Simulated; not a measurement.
# Band structure of Ba₆Zn₅

A slab with the composition Ba₆Zn₅, 11.4 Å thick, a = 5.768 Å in the plane. The plot shows bands calculated with the PBEsol functional and spin–orbit coupling (a plane-wave cutoff of 420 eV and 6 × 6 × 1 k-points). Zero is the Fermi level.

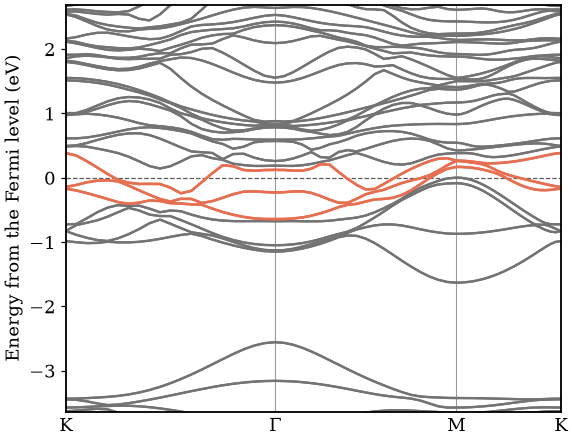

There is no gap: three bands pass through the Fermi level on the path, each holding both spins. The lowest of them runs from −0.64 eV at Γ to 0.17 eV at M. Another, higher up, runs from −0.39 eV between Γ and K (about 35 % of the way from Γ) to 0.26 eV at M.

The run (SCF and bands, PBEsol, spin-orbit, Ba6Zn5, 11 atoms, k-mesh 6×6×1, cutoff 420 eV) took 29 min on 4 threads of Arm Neoverse V1, shared host.
